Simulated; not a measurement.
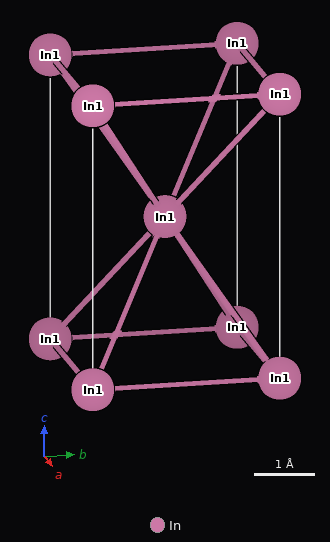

**Figure 1.** The input geometry (ball-and-stick view of the cell 2 times as large as that of the calculation, set on its symmetry axes, seen slightly off an axis; atoms are numbered from 1 in the order of the input). Near neighbours in the crystal (not all of them lie inside the picture): In has 12 In at 3.24 to 3.39 Å.

## Run report: In, single-point calculation

- system: In (I4/mmm, 1 atom in the cell)
- method: DFT, r2SCAN, plane waves, PAW, no spin polarisation

The structure derives from an entry of the Crystallography Open Database. Figures and captions count atoms from 1; the log counts them from 0 in places.

**Output**
```
Engine: dft, x86_64-unknown-linux-gnu
Pseudopotentials: kind: paw
Pseudopotential: In, paw, valence charge 13, recommended cutoff 500 eV (meta_gga), In.paw
Functional definition: r2SCAN
  parameter k0 = 0.174
  parameter k1 = 0.065
  parameter a1 = 4.9479
  exchange = r2scan_x(k0 = k0, k1 = k1, a1 = a1)
  correlation = r2scan_c
Crystal: 1 atoms, lattice volume = 26.280 Å³
Basis set: ecut = 500 eV, 641 PW (Γ), exchange–correlation on 75×75×75 points (27 copies of the dense FFT grid, shifted against one another)
Bands: 11, of which v1, the nominal top of the filled ones, is band 7 counted from 1 (6 counted from 0)
Symmetry: 16 space group operations
Space group: I4/mmm (ITA 139), of the structure as read, at distance tolerance 3.0e-5 Å
k-points: 244 of 2744
Non-local potential: In, projectors of the file, l = 0: 2, l = 1: 2, l = 2: 2, l = 3: 2
PAW form: soft (Blöchl's): semilocal exchange-correlation on the pseudo side does not see the compensation charge
PAW frozen core: In, regenerated for the run's functional (the file was generated under x = pbe(κ = 0.804, μ = 0.2195149727645171), c = pbe(β = 0.06672455060314922))
PAW one-centre angular grid: In, 590 points (default); XC on 289 of its mesh's 2783 points in the sphere
Initial density: superposition of atomic densities (neutral atoms: chi_scale 0, normalization atom), corrected by the library's trained network
Initial wavefunctions: pseudopotential atomic-orbital guess
Functional: x = r2scan, c = r2scan; τ floored in thin density (d = 2e-4 eV/Å³)
SCF iter   1: F=—  HF=-5611.821063 eV  |F-HF|=—  |Δ(HF+E_count)|=         —  Δρ=7.85e-3  dr2=8.55e-3  dr2_τ=1.33e-3  ethr=1.77e-3  ⟨swp⟩=10.8  Hψ=14025  notcnv=1
SCF iter   2: F=—  HF=-5611.826292 eV  |F-HF|=—  |Δ(HF+E_count)|=   5.23e-3  Δρ=2.69e-3  dr2=1.37e-3  dr2_τ=2.25e-5  ethr=6.58e-5  ⟨swp⟩=4.0  Hψ=8351  notcnv=0  defer=8
iter 3 solved again at ethr=7.83e-8 eV; its pass at ethr=1.05e-5 eV (dr2=1.02e-5 eV) is discarded
SCF iter   3: F=—  HF=-5611.825630 eV  |F-HF|=—  |Δ(HF+E_count)|=   6.62e-4  Δρ=1.52e-4  dr2=4.75e-6  dr2_τ=3.95e-8  ethr=7.83e-8  ⟨swp⟩=4.6  Hψ=12039  notcnv=0  defer=1
eigensolver tolerance schedule: the retry pair's looser diagonalisation over-reported the residual by 1.14 of it (diagonalisation noise at 1.16 of the residual, at the tolerance the schedule requests for it); recorded, not acted on — ethr = c·dr2/N_el stays at c = 1.0e-1
SCF iter   4: F=—  HF=-5611.825630 eV  |F-HF|=—  |Δ(HF+E_count)|=   2.05e-7  Δρ=2.79e-6  dr2=1.14e-9  dr2_τ=6.12e-11  ethr=3.66e-8  ⟨swp⟩=2.1  Hψ=4334  notcnv=0  defer=1
SCF iter   5: F=—  HF=-5611.825630 eV  |F-HF|=—  |Δ(HF+E_count)|=   2.85e-8  Δρ=1.50e-6  dr2=4.31e-10  dr2_τ=1.50e-11  ethr=8.75e-12  ⟨swp⟩=5.9  Hψ=8991  notcnv=0  defer=1
SCF iter   6: F=—  HF=-5611.825630 eV  |F-HF|=—  |Δ(HF+E_count)|=  6.64e-11  Δρ=3.61e-7  dr2=2.31e-11  dr2_τ=2.61e-13  ethr=3.32e-12  ⟨swp⟩=3.0  Hψ=5751  notcnv=0  defer=1
SCF iter   7: F=-5611.825630 eV  HF=-5611.825630 eV  |F-HF|=8.19e-12  |Δ(HF+E_count)|=  1.73e-11  Δρ=1.58e-8  dr2=6.85e-14  dr2_τ=1.51e-15  ethr=1.00e-12  ⟨swp⟩=2.1  Hψ=4331  notcnv=0
the search or the solves at the SCF's close seem to have found levels that the self-consistency loop had missed (the run counts 2). By its estimate they hold under 1e-12 electrons; where the run keeps them, the occupations were computed again with them
SCF 1 converged in 7 iterations: F = -5611.825630 eV  dr2 = 6.85e-14
  Residual-converged pass: ⟨swp⟩=4.8  Hψ=7792  notcnv=0  max |occ|·‖R‖ = 9.9e-9 eV (tolerance 1.0e-8 eV)  dr2=4.98e-14  dr2_τ=1.62e-15  dr2_onsite=7.49e-15  max |Δocc| = 2.7e-9
  greatest PAW one-centre occupation: 0.981 electrons in one spin orbital (limit 2), on the In atom at site 0 (counted from 0), in its partial waves of l = 2
```

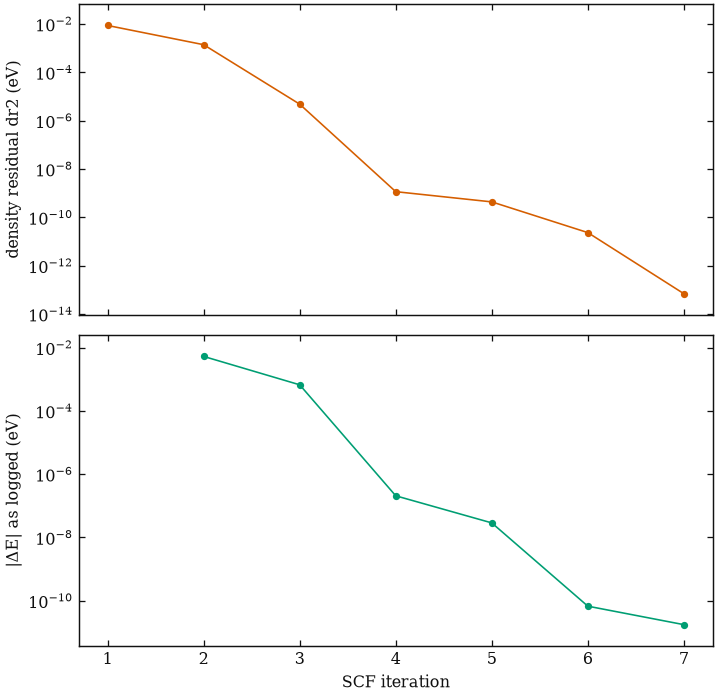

**Figure 2.** Convergence of the self-consistent field: density residual dr2 and size of the energy change against the SCF iteration. The residual falls at every step.

```
NSCF: frozen V_eff on 1063 k-points
Optics k sum: 0 of 1063 k-points
Optics k sum: 54 of 1063 k-points
Optics k sum: 107 of 1063 k-points
Optics k sum: 160 of 1063 k-points
Optics k sum: 213 of 1063 k-points
Optics k sum: 266 of 1063 k-points
Optics k sum: 319 of 1063 k-points
Optics k sum: 373 of 1063 k-points
Optics k sum: 426 of 1063 k-points
Optics k sum: 479 of 1063 k-points
Optics k sum: 532 of 1063 k-points
Optics k sum: 585 of 1063 k-points
Optics k sum: 638 of 1063 k-points
Optics k sum: 691 of 1063 k-points
Optics k sum: 745 of 1063 k-points
Optics k sum: 798 of 1063 k-points
Optics k sum: 851 of 1063 k-points
Optics k sum: 904 of 1063 k-points
Optics k sum: 957 of 1063 k-points
Optics k sum: 1010 of 1063 k-points
Optics k sum: 1063 of 1063 k-points
Optics k sum: 0 of 1063 k-points
Optics k sum: 54 of 1063 k-points
Optics k sum: 107 of 1063 k-points
Optics k sum: 160 of 1063 k-points
Optics k sum: 213 of 1063 k-points
Optics k sum: 266 of 1063 k-points
Optics k sum: 319 of 1063 k-points
Optics k sum: 373 of 1063 k-points
Optics k sum: 426 of 1063 k-points
Optics k sum: 479 of 1063 k-points
Optics k sum: 532 of 1063 k-points
Optics k sum: 585 of 1063 k-points
Optics k sum: 638 of 1063 k-points
Optics k sum: 691 of 1063 k-points
Optics k sum: 745 of 1063 k-points
Optics k sum: 798 of 1063 k-points
Optics k sum: 851 of 1063 k-points
Optics k sum: 904 of 1063 k-points
Optics k sum: 957 of 1063 k-points
Optics k sum: 1010 of 1063 k-points
Optics k sum: 1063 of 1063 k-points
Optics k sum: 0 of 1063 k-points
Optics k sum: 54 of 1063 k-points
Optics k sum: 107 of 1063 k-points
Optics k sum: 160 of 1063 k-points
Optics k sum: 213 of 1063 k-points
Optics k sum: 266 of 1063 k-points
Optics k sum: 319 of 1063 k-points
Optics k sum: 373 of 1063 k-points
Optics k sum: 426 of 1063 k-points
Optics k sum: 479 of 1063 k-points
Optics k sum: 532 of 1063 k-points
Optics k sum: 585 of 1063 k-points
Optics k sum: 638 of 1063 k-points
Optics k sum: 691 of 1063 k-points
Optics k sum: 745 of 1063 k-points
Optics k sum: 798 of 1063 k-points
Optics k sum: 851 of 1063 k-points
Optics k sum: 904 of 1063 k-points
Optics k sum: 957 of 1063 k-points
Optics k sum: 1010 of 1063 k-points
Optics k sum: 1063 of 1063 k-points
NSCF: frozen V_eff on 1063 k-points
output.optics: what the bands over the 24 summed would add to eps1, eps2 and the energy-loss function is held between a lower and an upper bound (9 Lanczos steps). eps1, eps2 and their loss function (loss_summed_bands) are given on every row as the summed bands alone make them. Along an axis, on a row where the two bounds hold the loss function to about 1 % of the greater of itself and 0.5 % of |1/eps|, its cell (loss_completed) is given, with the completed eps1 and eps2 that it is formed of (a cell that is left empty reads nan in the table and null in the record). The two bounds hold it so along every axis on all 100 rows up to 20.000 eV. The run works to bound the rows up to 20.000 eV and no higher ones: a peak of the loss function over that energy may be left empty with no warning. To have the run work for it, set output.optics.bands.spectra_wanted_up_to to a higher energy. perfect_screening_sum, loss_f_sum_n_eff and, beside carriers, perfect_screening_limit are those of loss_summed_bands: over the bounded function the two sums would run over rows that are not all bounded, and lack what the bands left out lay past the top of the energy grid. Bounded is said of the bands left out alone, which are those that the basis at basis.ecutwfc holds: it says nothing of that cutoff, of the k-point mesh, of what the sum inside its cells errs by (eps2_relative_error), of the factors of all_electron_strengths, nor of how far the SCF is converged. The bands left out are taken at the k-points, and what their mean over the points' cells stands off that by is in neither bound: the run's estimate of it, which the test of a row counts in, is 0.16 % of |eps| at the most among the values given; where the mean stood off by over 0.5 % the points' spread read 0.1 to 3 times that
SCF converged after 7 iterations
Stability not checked: this state was not tested for a lower state beside it, because a direct minimisation reached the state, and no test of it is asked (direct_minimisation; see scf.lower_state_search)
Free energy (F): -5611.825630 eV
Harris-Foulkes:  -5611.825630 eV  (|F-HF|=8.19e-12)
Internal energy: -5611.818095 eV  (E = F + TS)
E sigma→0 (E₀):  -5611.821862 eV
Entropy (-TS):   -0.007535 eV (-7.535 meV/atom)
Fermi energy:    10.184174 eV
--- Per-component energies (eV) ---
  E_band       = -31.670328
  E_kinetic    = 241.222263
  E_local      = -1080.097947  (includes V_loc(G=0)·N_el)
  E_nonlocal   = 366.569728
  E_hartree    = 424.370649
  E_xc         = -201.506604
  E_vxc        = -107.619572  (∫ρ·V_xc dr)
  E_paw        = -4181.482678  (= ΣΔE_a)
  E_vpaw       = -308.135267  (= ΣTr[D̂ρ^β])
  E_aug_tail   = 0.000008  (compensation charges beyond the density's cutoff)
  E_vtau       = 7.649173  (kinetic-family band-sum trace: ∫τ·v_τ [+ j·A + Jᵃ·Aᵃ] dr)
  E_ewald      = -1181.859059
  E_core_change = 0.965546  (= ΣΔE_core)
  E_smearing   = -0.007535  (= −TS)
  E_closure    = -0.000000  (closes the sum)
  Σ components = -5611.825630   (vs F -5611.825630, Δ=0.00e0)
--- Forces (eV/Å), atoms counted from 1 ---
  atom   1  In    -0.00000000     0.00000000     0.00000000
  max |Σ_I F_I| component: 6.31e-30 eV/Å
--- Stress (GPa, compression-positive) ---
       -0.043916       0.000000       0.000000
        0.000000      -0.043916       0.000000
        0.000000       0.000000      -0.005810
  P = ⅓ Tr σ = -0.0312 GPa (-0.312 kbar)
--- Band table (eV; the first three rows and the last of 244) ---
  k-point 0: bands = ["-5.2074", "-5.0818", "-5.0818", "-5.0178", "-4.8871", "0.1469", "21.2540", "21.2540", "21.4990", "22.2946", "24.5997"]
  k-point 1: bands = ["-5.1837", "-5.0945", "-5.0689", "-5.0112", "-4.8973", "0.3120", "20.2029", "20.4818", "20.6940", "21.5404", "25.8142"]
  k-point 2: bands = ["-5.1300", "-5.1161", "-5.0319", "-5.0023", "-4.9191", "0.8109", "18.4974", "18.8377", "19.5174", "20.3965", "24.1317"]
  k-point 243: bands = ["-5.3867", "-5.2555", "-4.7866", "-4.7596", "-4.7596", "7.0502", "7.2113", "15.2339", "15.2339", "18.6497", "19.1334"]
--- Fermi surface from the table of eigenstates, both spin states counted (twice the sheets' area in a run without spin) ---
  How far the three rows differ hints at the mesh's error and does not bound it.
  reading                E - E_F (eV)   area (Å⁻²)  resistivity times mean free path along x, y, z (Ω·m²), under one mean free path over the surface
  by tetrahedra               -0.0238       40.022  7.8187e-16  7.8187e-16  7.3025e-16
  by the states' slopes       -0.0248       41.226  7.6176e-16  7.6176e-16  7.0419e-16
  on every second point       -0.0249       37.517  8.2371e-16  8.2371e-16  7.9776e-16
```

This output came from the following input.

**Input**
```yaml
crystal:
  lattice:
    - [-1.62224511852, 1.62224511852, 2.49648908985]
    - [1.62224511852, -1.62224511852, 2.49648908985]
    - [1.62224511852, 1.62224511852, -2.49648908985]
  atoms:
    - { symbol: In, position: [0.0, 0.0, 0.0] }
kpoints:
  mp_grid: { grid: [14, 14, 14] }
scf:
  occupations: { method: fermi_dirac, width: 0.08 }
  mixing: { preconditioner: ldos }
  algorithm: direct_min
hamiltonian:
  xc: r2scan
  pseudopotentials: { kind: paw }
output:
  forces: true
  stress: true
  eigenvalues: true
  eigenstates:
    nscf_kmesh: { grid: [24, 24, 24] }
    de_dk: true
    e_range: [-14, 14]
  optics:
    e_range: [0, 20]
    de: 0.2
    sigma: 0.1
    bands: { spectra_wanted_up_to: 20 }
    nscf_kmesh: { grid: [24, 24, 24] }
    drude_damping: 0.1
checkpoint:
  write: ck
  write_wavefunctions: false
basis:
  xc_grid: 3
```

Run as:
```bash
dft run input.yaml --threads 1 --pin off --max-ram 3072MiB --backend cpu --events-out ev --progress --plain --runs-dir out
```

**Summary**

| quantity | value |
| --- | --- |
| outcome | converged |
| space group (tolerance 0.01 Å) | I4/mmm (139) |
| electrons treated | 13 |
| free energy | −5611.8256 eV |
| Fermi energy | 10.184 eV |
| pressure | −0.03 GPa |
| largest force (length of the vector) | under 0.001 eV/Å |
| hardware | 1 thread of AMD EPYC (Zen 5), 32 GiB of memory available, shared host |
| wall time | 2 min |
| peak memory | 2 GiB |

**Remarks**

Settings chosen away from the usual ones: scf.mixing.preconditioner = "ldos", scf.algorithm = "direct_min", basis.xc_grid = 3. Warnings of the run: the optical spectrum is taken on partly filled bands.
